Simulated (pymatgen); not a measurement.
# Which form of PbSeO₄?

PbSeO₄ is shown here in two structures: orthorhombic Pnma with a = 8.592 Å, b = 5.630 Å and c = 7.129 Å, and monoclinic P2₁/c with a = 6.954 Å, b = 7.407 Å, c = 8.770 Å and β = 127.4°. Both are simulations from the crystal structure: Cu Kα radiation (1.5418 Å), from 1° to 35°, kinematic theory, B factors of 0.8 to 1.7 Å². Lines under 2 % of the strongest are left out.

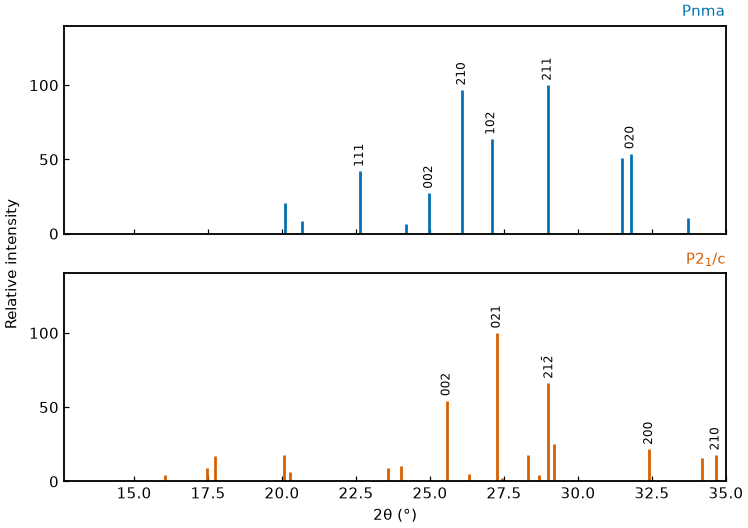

A line at 31.79° (54 %) points to Pnma: P2₁/c has none within 0.6° of it. The Pnma form takes 14.4 Å³ an atom, the P2₁/c form 15.0 Å³. The simulation doesn't tell which of the two is stable.

Run times and hardware (pymatgen, X-ray powder pattern, PbSeO4): 2 runs, 1.5 s each, on 1 thread of Arm Neoverse V1, shared host.
